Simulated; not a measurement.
# Squeezing and shearing I-4 (COD entry) Al2CdS4, size series (112 atoms), part 3 of 3

Aim: relax I-4 (COD entry) Al2CdS4, size series (112 atoms), then change its volume and shape to read moduli from the stress.

Kohn-Sham DFT, PBE, PAW (set soft_1), plane waves.

The cell: 32 Al, 16 Cd and 64 S. Sampling is at Γ alone.

So far. Step 11 (Compressed by 1 % along x): The relaxation converged after 2 steps, 0.0276 eV below its start, with a largest force component of 0.034 eV/Å. Step 11 (Compressed by 1 % along x): Compressed by 1 % along x: the energy stands 0.0499 eV above that of the reference, at a pressure of 0.477 GPa.

### 12. Sheared by 2 % in xy

A shear of the relaxed cell gives the modulus that volume changes can't reach.

input.yaml

```yaml
crystal:
  lattice:
    - [11.28977, 0.113, 8.0e-05]
    - [0.11297, 11.28749, -2.0e-05]
    - [0.00015, -3.0e-05, 20.51411]
  atoms:
    [... the 112 atom lines of step 4 ...]
kpoints:
  mp_grid: { grid: [1, 1, 1] }
hamiltonian:
  xc: pbe
  pseudopotentials: { kind: paw, paw: { folder: soft_1 } }
scf:
  occupations: { method: gaussian, width: 0.05 }
output:
  forces: true
  eigenvalues: true
  stress: true
relax:
  f_tol: 0.05
  max_steps: 70
```

Launch:

```bash
$ dft run input.yaml --threads 4 --pin off --max-ram 15872MiB --backend cpu --events-out ev --progress --plain --runs-dir out
```

Numbers of over 12 decimals in the logs are rounded to 6 here.

The log of the run:

```text
[...]
Crystal: 112 atoms, lattice volume = 2613.916 Å³
Basis set: ecut = 420 eV, 51055 PW (Γ), exchange–correlation on 160×160×288 points (8 copies of the dense FFT grid, shifted against one another)
Bands: 512, of which v1, the nominal top of the filled ones, is band 400 counted from 1 (399 counted from 0)
Symmetry: 1 space group operations
[...]
k-points: 1
[...]
SCF iter   1: F=—  HF=-207129.229337 eV  |F-HF|=—  |Δ(HF+E_count)|=         —  Δρ=4.40e-2  dr2=5.33e1  ethr=3.10e-3  ⟨swp⟩=8.0  Hψ=2550  notcnv=0  defer=58
[...]
SCF iter   8: F=-207113.719797 eV  HF=-207113.719796 eV  |F-HF|=1.10e-6  |Δ(HF+E_count)|=   2.39e-5  Δρ=4.68e-6  dr2=6.86e-7  ethr=1.13e-9  ⟨swp⟩=16.0  Hψ=3254  notcnv=0
SCF 1 converged in 8 iterations: F = -207113.719797 eV  dr2 = 6.86e-7
[...]
relax step   1: F+E_penalty+E_count = -207113.71979680 eV  Δ(F+E_penalty+E_count) = +0.000e0 eV  max|allowed force component| = 2.162e-1 eV/Å  Δτ_max = 0.0000 Å  (8 SCF iters, dr2 threshold 6.25e-5 eV, accepted)
[...]
relax step   2: F+E_penalty+E_count = -207113.79906636 eV  Δ(F+E_penalty+E_count) = -7.927e-2 eV  max|allowed force component| = 1.418e-1 eV/Å  Δτ_max = 0.0175 Å  (6 SCF iters, dr2 threshold 2.92e-6 eV, accepted)
[...]
relax step   3: F+E_penalty+E_count = -207113.82086135 eV  Δ(F+E_penalty+E_count) = -2.179e-2 eV  max|allowed force component| = 3.997e-2 eV/Å  Δτ_max = 0.0095 Å  (7 SCF iters, accepted)
SCF converged after 7 iterations
Free energy (F): -207113.820861 eV
[...]
Internal energy: -207113.820861 eV  (E = F + TS)
E sigma→0 (E₀):  -207113.820861 eV
Fermi energy:    5.371171 eV
[...]
--- Forces (eV/Å), atoms counted from 1 ---
  atom   1  Al    -0.00011350     0.00030806     0.03973263
  atom   2  Al    -0.00014608     0.00020382     0.03972824
  atom   3  Al    -0.00008450     0.00005280     0.01883868
  atom   4  Al     0.00013379     0.00006013     0.01865766
  atom   5  Cd    -0.00001362    -0.00000045     0.00694705
  atom   6  Cd    -0.00000923     0.00004931     0.00704649
  atom   7  S      0.00196880     0.00049457    -0.01536607
  atom   8  S     -0.00186622    -0.00065672    -0.01551128
  atom   9  S     -0.00107093     0.00216030    -0.01708459
  atom  10  S      0.00117156    -0.00223552    -0.01713664
  atom  11  S      0.00183414     0.00069474    -0.01569957
  atom  12  S     -0.00176515    -0.00073780    -0.01561236
  atom  13  S     -0.00114754     0.00211740    -0.01722121
  atom  14  S      0.00097649    -0.00222167    -0.01713551
[...]
atom 111  S     -0.00122385     0.00205343    -0.01707397
  atom 112  S      0.00109804    -0.00219785    -0.01697408
  max |Σ_I F_I| component: 1.70e-4 eV/Å
--- Stress (GPa, compression-positive) ---
        0.040356      -0.628852      -0.000439
       -0.628853      -0.024062       0.000167
       -0.000439       0.000167      -0.009774
  P = ⅓ Tr σ = 0.0022 GPa (0.022 kbar)
--- Band table (eV) ---
[...]
--- Relaxed structure (3 steps of the walk, 3 accepted, 0 SCFs on fresh bases) ---
  F+E_penalty+E_count = -207113.82086135 eV   max|allowed force component| = 3.997e-2 eV/Å
  atoms:
    - { symbol: Al, position: [0.998874, 0.250327, 0.124977] }
    - { symbol: Al, position: [0.248867, 0.000323938, 0.374976] }
    - { symbol: Al, position: [0.998868, 0.000329392, 1.000104] }
    - { symbol: Al, position: [0.248861, 0.250332, 0.250115] }
[...]
- { symbol: S, position: [0.629306, 0.859711, 0.682927] }
```

Wall time 2.3 min (4 threads of Arm Neoverse V1, shared host); peak memory 3.6 GiB; 9 min of CPU time.

The relaxation converged after 3 steps, 0.101 eV below its start, with a largest force component of 0.040 eV/Å.

Sheared by 2 % in xy: the energy stands 0.0983 eV above that of the reference, at a pressure of 0.00217 GPa.

### 13. Pressure against volume

Atoms are relaxed at each volume, in the scaled cell.

| volume change (%) | volume (Å³/atom) | energy change (meV/atom) | pressure (GPa) | largest move on relaxing (Å) | bonds | gap (eV) |
| --- | --- | --- | --- | --- | --- | --- |
| -10 | 21.007 | 33.12 | 4.96 | 0.12 | 192 | 3.10 |
| -6 | 21.940 | 11.11 | 2.68 | 0.07 | 192 | 2.96 |
| -3 | 22.641 | 2.64 | 1.24 | 0.04 | 192 | 2.83 |
| +0 | 23.341 | 0.00 | 0.00 | - | 192 | 2.70 |
| +3 | 24.041 | 2.45 | -1.10 | 0.04 | 192 | 2.55 |
| +6 | 24.741 | 9.38 | -2.08 | 0.07 | 192 | 2.41 |

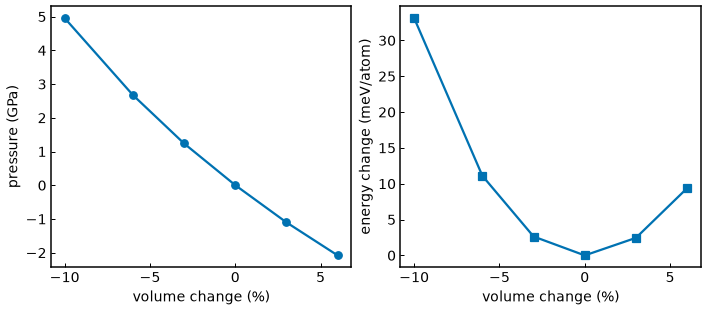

Pressure and energy against volume.

### 14. Uniaxial strain and shear

Stress (GPa, compression positive) less that of the relaxed cell, atoms relaxed:

| strain | xx | yy | zz | xy | energy change (meV/atom) |
| --- | --- | --- | --- | --- | --- |
| stretched by 1 % along x | -0.673 | -0.346 | -0.371 | -0.005 | 0.45 |
| compressed by 1 % along x | 0.679 | 0.356 | 0.384 | 0.003 | 0.45 |
| sheared by 2 % in xy | 0.035 | -0.035 | -0.005 | -0.630 | 0.88 |

### 15. What came out

The bulk modulus, from the slope of pressure against ln V over the three points nearest the relaxed volume, is 39.0 GPa; a quadratic over all points gives a pressure derivative of about 3.7. The gap goes from 3.10 eV at the smallest volume to 2.41 eV at the largest, -4.3 eV per unit of ln V by a straight line, on the run's k-points. In the Cartesian axes of the cell, finite differences give C11 = 67.6, C12 = 35.1, C13 = 37.7 and C66 = 31.5 GPa (the shear of 2 % is the engineering strain, εxy = 0.01). The mean of C11, C12 and C13, which equals the bulk modulus in a cubic or isotropic solid, is 46.8 GPa: it lies 20 % over the bulk modulus from the volumes.

**Limits.** Strains are finite and relaxations stop at the force tolerance of the input, which can leave moduli too stiff; they are those of a static cell at zero temperature. Volumes are changed with the cell's shape held, so in an anisotropic solid the modulus lies over the one under free hydrostatic load. The program notes that the SCF threshold of the relaxations is loose for the stress. Forces of over 1 eV/Å at the start, largest on S, show that the listed positions lie far from a minimum at this level.

The DFT runs together took 23 min of wall time.

[Logs are printed without paths, hosts, clocks, repeated set-up lines and the standing remarks that a program may print on its own settings, such as how far it seeks lower states.]

[Hosts, paths, dates, database ids (printed as entryN), source tags and the programs' standing remarks are cut or masked in the printed files.]
